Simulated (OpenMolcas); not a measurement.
# Ni⁴⁺ among point charges: CASSCF and CASPT2 levels and susceptibility

How does a field of 6 point charges split the states of Ni⁴⁺, and what χT follows?

Program: OpenMolcas 26.06. Level of theory: state-averaged CASSCF and CASPT2, spin-orbit coupling by RASSI with atomic mean-field integrals. These are calculated values, not measurements, unless marked.

### 1 Starting point

| Property | Result |
| --- | --- |
| Species | Ni⁴⁺ (nickel, Z = 28, 24 electrons) |
| Basis | ANO-RCC-VDZP [5s4p2d1f], 34 functions |
| Scalar Hamiltonian | DKH2, point nucleus |
| Inactive shells | 1s 2s 2p 3s 3p |
| Active space | 6 electrons in 5 orbitals (3d) |
| Some configurations of this space | 3d6 |
| Orbitals | optimised for each spin and parity, averaged over all roots |

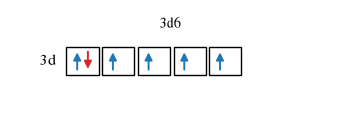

The shells outside the core, filled by Hund's rule for the drawing.

The ion sits among 6 point charges of -1 e arranged as an octahedron (Oh), 2.01 Å from the ion.

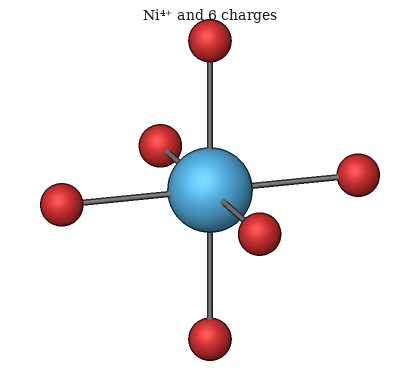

The ion and the point charges (red).

The work runs as a chain of OpenMolcas steps in one folder; each step below is one input file. Labels, J, g values, rates, χT and fits are worked out afterwards by a script from the matrices that RASSI stores. The input lists half of the charges; inversion (Group=XYZ) makes the rest.

### 2 GATEWAY and SEWARD: basis and integrals

a.inp

```
&GATEWAY
Coord
1

Ni 0.0 0.0 0.0
Basis=ANO-RCC-VDZP
Group=XYZ
NoMove
AngMom=0.0 0.0 0.0
AMFI
XField
3 Angstrom 0
2.010000 0.000000 0.000000 -1.000000
0.000000 2.010000 0.000000 -1.000000
0.000000 0.000000 2.010000 -1.000000
&SEWARD
```

Command:

```console
$ OMP_NUM_THREADS=1 MOLCAS_MEM=1689 MOLCAS_PROJECT=a pymolcas a.inp > a.log
```

What it wrote:

```text
Basis set label: NI.ANO-RCC...5S4P2D1F.

      Electronic valence basis set:
      ------------------
      Associated Effective Charge  28.000000 au
      Associated Actual Charge     28.000000 au
      Nuclear Model: Point charge

      Shell  nPrim  nBasis  Cartesian Spherical Contaminant
         s      21       5        X
         p      15       4        X
         d      10       2                 X
         f       6       1                 X
                  Relativistic Douglas-Kroll-Hess integrals:
                    - DKH order of Hamiltonian: 2
                    - DKH order of Properties : 0
                  Atomic mean-field integrals
```

### 3 Reference wave functions, quintets of even parity, 5 roots

a.inp

```
&RASSCF
FileOrb=start.orb
Symmetry=1
Spin=5
nActEl=6 0 0
Inactive=3 6
Ras2=5 0
CIRoot=5 5 1
SDav=5
CIMx=300
Iter=120 100
PrWF=0.3
OrbListing=Nothing
MaxOrb=0
>>> COPY $Project.JobIph JOB001
```

start.orb holds the contracted functions of the basis, ordered by shell, or the orbitals of the step before.

What it wrote, cut to the lines that bear on the results:

```text
[...]
      Number of active orbitals                  5
[...]
      Spin quantum number                      2.0
[...]
      Active orbitals                            5   0
[...]
      Number of CSFs                             5
      Number of root(s) required                 5
[...]
      Convergence after  8 iterations
[...]
      Natural orbitals and occupation numbers for root  1
      sym 1:   1.000000   1.000000   1.000000   2.000000   1.000000
      Natural orbitals and occupation numbers for root  2
      sym 1:   2.000000   1.000000   1.000000   1.000000   1.000000
      Natural orbitals and occupation numbers for root  3
      sym 1:   1.000000   2.000000   1.000000   1.000000   1.000000
::    RASSCF root number  1 Total energy:  -1521.32242450
::    RASSCF root number  2 Total energy:  -1521.32242450
::    RASSCF root number  3 Total energy:  -1521.32242450
::    RASSCF root number  4 Total energy:  -1521.31719966
::    RASSCF root number  5 Total energy:  -1521.31719966
```

### 4 CASSCF: triplets of even parity, 45 roots

a.inp

```
&RASSCF
FileOrb=start.orb
Symmetry=1
Spin=3
nActEl=6 0 0
Inactive=3 6
Ras2=5 0
CIRoot=45 45 1
SDav=45
CIMx=300
Iter=120 100
PrWF=0.3
OrbListing=Nothing
MaxOrb=0
>>> COPY $Project.JobIph JOB002
```

Command:

```console
$ OMP_NUM_THREADS=1 MOLCAS_MEM=1689 MOLCAS_PROJECT=a pymolcas a.inp > a.log
```

What it wrote, cut to the lines that bear on the results:

```text
[...]
      Number of active orbitals                  5
[...]
      Spin quantum number                      1.0
[...]
      Active orbitals                            5   0
[...]
      Number of CSFs                            45
      Number of root(s) required                45
[...]
      Convergence after  7 iterations
[...]
      Natural orbitals and occupation numbers for root  1
      sym 1:   1.461818   1.470780   0.702139   1.379722   0.985541
      Natural orbitals and occupation numbers for root  2
      sym 1:   1.466311   1.374914   1.004098   1.469703   0.684974
      Natural orbitals and occupation numbers for root  3
      sym 1:   1.379396   1.470367   0.986944   1.462457   0.700836
::    RASSCF root number  1 Total energy:  -1521.19094794
::    RASSCF root number  2 Total energy:  -1521.19094794
::    RASSCF root number  3 Total energy:  -1521.19094794
[...]
::    RASSCF root number 27 Total energy:  -1521.15153870
::    RASSCF root number 28 Total energy:  -1521.15153870
::    RASSCF root number 29 Total energy:  -1521.15153870
::    RASSCF root number 30 Total energy:  -1521.15068622
```

### 5 Reference wave functions, singlets of even parity, 50 roots

a.inp

```
&RASSCF
FileOrb=start.orb
Symmetry=1
Spin=1
nActEl=6 0 0
Inactive=3 6
Ras2=5 0
CIRoot=50 50 1
SDav=50
CIMx=300
Iter=120 100
PrWF=0.3
OrbListing=Nothing
MaxOrb=0
>>> COPY $Project.JobIph JOB003
```

Command:

```console
$ OMP_NUM_THREADS=1 MOLCAS_MEM=1689 MOLCAS_PROJECT=a pymolcas a.inp > a.log
```

What it wrote, cut to the lines that bear on the results:

```text
[...]
      Number of active orbitals                  5
[...]
      Spin quantum number                      0.0
[...]
      Active orbitals                            5   0
[...]
      Number of CSFs                            50
      Number of root(s) required                50
[...]
      Convergence after  7 iterations
[...]
      Natural orbitals and occupation numbers for root  1
      sym 1:   1.708533   1.708533   0.437201   1.708533   0.437201
      Natural orbitals and occupation numbers for root  2
      sym 1:   1.804692   1.640593   0.910302   1.122028   0.522384
      Natural orbitals and occupation numbers for root  3
      sym 1:   1.571366   1.832569   0.557658   1.165066   0.873341
::    RASSCF root number  1 Total energy:  -1521.12744157
::    RASSCF root number  2 Total energy:  -1521.12570699
::    RASSCF root number  3 Total energy:  -1521.12570699
[...]
::    RASSCF root number 27 Total energy:  -1521.05671970
::    RASSCF root number 28 Total energy:  -1521.05671970
::    RASSCF root number 29 Total energy:  -1521.01931794
::    RASSCF root number 30 Total energy:  -1521.01850980
```

### 6 State interaction with spin-orbit coupling

a.inp

```
&RASSI
NrOfJobIphs=3 5 45 50
1 2 3 4 5
1 2 3 4 5 6 7 8 9 10 11 12 13 14 15 16 17 18 19 20 21 22 23 24 25 26 27
28 29 30 31 32 33 34 35 36 37 38 39 40 41 42 43 44 45
1 2 3 4 5 6 7 8 9 10 11 12 13 14 15 16 17 18 19 20 21 22 23 24 25 26 27
28 29 30 31 32 33 34 35 36 37 38 39 40 41 42 43 44 45 46 47 48 49 50
IphNames
JOB001
JOB002
JOB003
EJob
SpinOrbit
DIPRint=1.0
SOCoupling=1000.0
Subsets=2
Property=9
'ANGMOM' 1 'ANGMOM' 2 'ANGMOM' 3 'MLTPL  1' 1 'MLTPL  1' 2 'MLTPL  1' 3
'AMFI' 1 'AMFI' 2 'AMFI' 3
SOProperty=3
'ANGMOM' 1 'ANGMOM' 2 'ANGMOM' 3
```

What it wrote:

```text
SPIN-FREE ENERGIES:
  (Shifted by EMIN (a.u.) =      -1521.3224245023)

 SF State       Relative EMIN(au)   Rel lowest level(eV)    D:o, cm**(-1)      L_eff

     1             0.0000000000        0.0000000000              0.0000         2.0
     2             0.0000000000        0.0000000000              0.0000         2.0
     3             0.0000000000        0.0000000000              0.0000         2.0
     4             0.0052248444        0.1421752601           1146.7208         2.0
     5             0.0052248444        0.1421752601           1146.7208         2.0
     6             0.1314765603        3.5776594640          28855.7696         4.9
     7             0.1314765603        3.5776594640          28855.7696         4.9
     8             0.1314765603        3.5776594640          28855.7696         4.9
     9             0.1328497439        3.6150256945          29157.1486         5.0
    10             0.1328497439        3.6150256945          29157.1486         5.0
    11             0.1328497439        3.6150256945          29157.1486         5.0
    12             0.1361156683        3.7038960247          29873.9361         4.9
    13             0.1361156683        3.7038960247          29873.9361         4.9
    14             0.1361156683        3.7038960247          29873.9361         4.9
    15             0.1361601745        3.7051070993          29883.7041         5.0
    16             0.1361601745        3.7051070993          29883.7041         5.0
    17             0.1486720615        4.0455728883          32629.7459         1.7
    18             0.1486720615        4.0455728883          32629.7459         1.7
    19             0.1486720615        4.0455728883          32629.7459         1.7
    20             0.1543629810        4.2004306983          33878.7584         3.0
    21             0.1543629810        4.2004306983          33878.7584         3.0
    22             0.1543629810        4.2004306983          33878.7584         3.0
    23             0.1549042242        4.2151586764          33997.5475         2.9
    24             0.1549042242        4.2151586764          33997.5475         2.9
    25             0.1549042242        4.2151586764          33997.5475         2.9
    26             0.1556800960        4.2362712221          34167.8317         3.0
    27             0.1667194964        4.5366686103          36590.7000         4.0
    28             0.1667194964        4.5366686103          36590.7000         4.0
    29             0.1667194964        4.5366686103          36590.7000         4.0
    30             0.1694576312        4.6111770544          37191.6511         4.0
    31             0.1694576312        4.6111770544          37191.6511         4.0
    32             0.1708858026        4.6500395776          37505.0985         4.0
    33             0.1708858026        4.6500395776          37505.0985         4.0
    34             0.1708858026        4.6500395776          37505.0985         4.0
    35             0.1717382791        4.6732366446          37692.1955         4.0
    51             0.1949829357        5.3057559759          42793.8079         5.8
    52             0.1967175144        5.3529562654          43174.5040         5.9
    53             0.1967175144        5.3529562654          43174.5040         5.9
    54             0.1967175144        5.3529562654          43174.5040         5.9
    55             0.1984352324        5.3996977550          43551.4995         6.0
Eigenvalues of complex Hamiltonian:
   -----------------------------------
  (Shifted by EMIN (a.u.) =      -1521.3224245023)

 SO State       Relative EMIN(au)   Rel lowest level(eV)    D:o, cm**(-1)     J-value

     1            -0.0037822805        0.0000000000              0.0000         3.1
     2            -0.0037822805        0.0000000000              0.0000         3.3
     3            -0.0037822805        0.0000000000              0.0000         3.1
     4            -0.0029100256        0.0237352636            191.4378         3.1
     5            -0.0029100256        0.0237352636            191.4378         3.1
     6            -0.0026387922        0.0311159022            250.9667         3.3
     7            -0.0026387922        0.0311159022            250.9667         2.4
     8            -0.0026387922        0.0311159022            250.9667         3.3
     9            -0.0019444667        0.0500094602            403.3535         3.1
    10             0.0003340780        0.1120118198            903.4363         2.6
    11             0.0003340780        0.1120118198            903.4363         2.3
    12             0.0003340780        0.1120118198            903.4363         2.1
    13             0.0012046353        0.1357008923           1094.5015         2.0
    14             0.0012046353        0.1357008923           1094.5015         2.2
    15             0.0012046353        0.1357008923           1094.5015         2.2
    16             0.0050088951        0.2392200732           1929.4400         2.4
    17             0.0058831637        0.2630101348           2121.3198         1.7
    18             0.0058831637        0.2630101348           2121.3198         2.1
    19             0.0058831637        0.2630101348           2121.3198         2.1
    20             0.0064239135        0.2777246876           2240.0007         1.3
    21             0.0064239135        0.2777246876           2240.0007         2.1
    22             0.0074330159        0.3051837618           2461.4730         1.1
    23             0.0074330159        0.3051837618           2461.4730         1.1
    24             0.0074330159        0.3051837618           2461.4730         1.2
    25             0.0081741757        0.3253517467           2624.1388         0.6
    26             0.1293521859        3.6227733870          29219.6379         5.7
    27             0.1293521859        3.6227733870          29219.6379         3.5
    28             0.1295363715        3.6277853333          29260.0620         2.7
    29             0.1295363715        3.6277853333          29260.0620         5.4
    30             0.1295363715        3.6277853333          29260.0620         5.5
    31             0.1305854429        3.6563320206          29490.3066         4.8
    32             0.1314471963        3.6797815254          29679.4396         3.8
    33             0.1314471963        3.6797815254          29679.4396         4.6
    34             0.1314471963        3.6797815254          29679.4396         3.8
    35             0.1315973820        3.6838682858          29712.4015         4.2
    36             0.1315973820        3.6838682858          29712.4015         4.8
    37             0.1315973820        3.6838682858          29712.4015         4.2
    38             0.1319473689        3.6933919147          29789.2148         3.6
    39             0.1328574619        3.7181568076          29988.9571         4.3
    40             0.1328574619        3.7181568076          29988.9571         4.1
    41             0.1328574619        3.7181568076          29988.9571         3.3
Weights of the five most important spin-orbit-free states for each spin-orbit state.

 SO State  Total energy (au)           Spin-free states, spin, and weights
 -------------------------------------------------------------------------------------------------------
    1        -0.003782       2 2.0  0.3667    3 2.0  0.2951    1 2.0  0.2836    4 2.0  0.0312    5 2.0  0.0211
    2        -0.003782       3 2.0  0.3873    1 2.0  0.2961    2 2.0  0.2620    5 2.0  0.0356    4 2.0  0.0168
    3        -0.003782       1 2.0  0.3656    2 2.0  0.3167    3 2.0  0.2630    4 2.0  0.0305    5 2.0  0.0218
    4        -0.002910       3 2.0  0.2998    2 2.0  0.2684    1 2.0  0.2631    4 2.0  0.0832    5 2.0  0.0832
    5        -0.002910       1 2.0  0.2911    2 2.0  0.2858    3 2.0  0.2544    4 2.0  0.0832    5 2.0  0.0832
    6        -0.002639       1 2.0  0.4869    2 2.0  0.3062    5 2.0  0.1173    4 2.0  0.0742    3 2.0  0.0129
    7        -0.002639       3 2.0  0.4407    2 2.0  0.2403    4 2.0  0.1443    1 2.0  0.1251    5 2.0  0.0473
    8        -0.002639       3 2.0  0.3524    2 2.0  0.2596    1 2.0  0.1940    5 2.0  0.1227    4 2.0  0.0688
    9        -0.001944       2 2.0  0.2201    1 2.0  0.2201    3 2.0  0.2201    4 2.0  0.1685    5 2.0  0.1685
   10         0.000334       2 2.0  0.3906    1 2.0  0.3902    3 2.0  0.1213    4 2.0  0.0731    5 2.0  0.0234
   11         0.000334       3 2.0  0.4364    1 2.0  0.2988    2 2.0  0.1669    5 2.0  0.0497    4 2.0  0.0468
   12         0.000334       2 2.0  0.3446    3 2.0  0.3444    1 2.0  0.2131    5 2.0  0.0717    4 2.0  0.0248
```

These steps: 20 s of run time, 1 thread of Arm Neoverse V2, shared host.

Spin-free states, with their symmetry labels:

| state | degeneracy | E (cm-1) | free-ion L (%) |
| --- | --- | --- | --- |
| 5T2 | 3 | 0 | D (100) |
| 5E | 2 | 1147 | D (100) |
| 3T1 | 3 | 28856 | H (98) |
| 3T2 | 3 | 29157 | H (99) |
| 3T1 | 3 | 29874 | H (96) |
| 3E | 2 | 29884 | H (100) |
| 3T1 | 3 | 32630 | P (82) |
| 3T2 | 3 | 33879 | F (97) |
| 3T1 | 3 | 33998 | F (80) |
| 3A2 | 1 | 34168 | F (100) |
| 3T2 | 3 | 36591 | G (98) |
| 3E | 2 | 37192 | G (100) |
| 3T1 | 3 | 37505 | G (97) |
| 3A1 | 1 | 37692 | G (100) |
| 1A1 | 1 | 42794 | I (87) |
| 1T1 | 3 | 43175 | I (93) |
| 1T2 | 3 | 43551 | I (99) |
| 1A2 | 1 | 44359 | I (100) |
| 1E | 2 | 44519 | I (93) |
| 1T2 | 3 | 44528 | I (98) |
| 1A1 | 1 | 45784 | G (86) |
| 1T1 | 3 | 46103 | G (93) |
| 1E | 2 | 46333 | G (93) |
| 1T2 | 3 | 47159 | G (98) |

With spin-orbit coupling:

```csv
E (cm-1),Degeneracy,Label,2S+1
0.0,3,T2,5
191.4,2,E,5
251.0,3,T1,5
403.4,1,A1,5
903.4,3,T1,5
1095,3,T2,5
1929,1,A2,5
2121,3,T2,5
2240,2,E,5
2461,3,T1,5
2624,1,A1,5
29220,2,E,3
29260,3,T2,3
29490,1,A2,3
29679,3,T1,3
29712,3,T2,3
29789,1,A1,3
29989,3,T1,3
30118,2,E,3
30289,1,A1,3
30302,3,T2,3
30333,3,T1,3
30663,3,T1,3
30663,2,E,3
```

The table of states holds 24 of 43 computed; the rest, higher up, is left out.

Powder χT (cm³ K/mol): 3.62 at 2 K, 3.66 at 5 K, 3.72 at 10 K, 3.85 at 20 K, 4.21 at 50 K, 4.69 at 100 K, 4.96 at 150 K, 5.10 at 200 K, 5.17 at 250 K, 5.21 at 300 K.

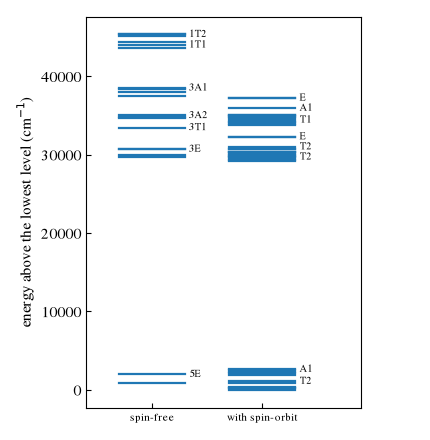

The states in the field without (left) and with (right) spin-orbit coupling.

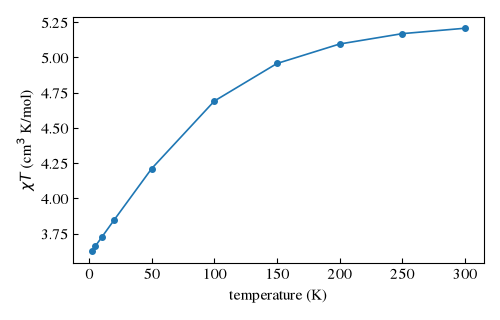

χT against temperature.

Orbitals of the lowest block (energies include the constant potential of the surroundings):

| shell | space | energy (hartree) | mean occupation | ⟨r²⟩ (bohr²) |
| --- | --- | --- | --- | --- |
| 1s | inactive | -309.4605 | 2.000 | 0.00389 |
| 2s | inactive | -39.3678 | 2.000 | 0.0700 |
| 2p | inactive | -33.8264 | 6.000 | 0.0566 |
| 3s | inactive | -5.6896 | 2.000 | 0.627 |
| 3p | inactive | -3.9659 | 6.000 | 0.681 |
| 3d | RAS2 |  | 6.000 | 0.889 |

[end of part 1 of 2]
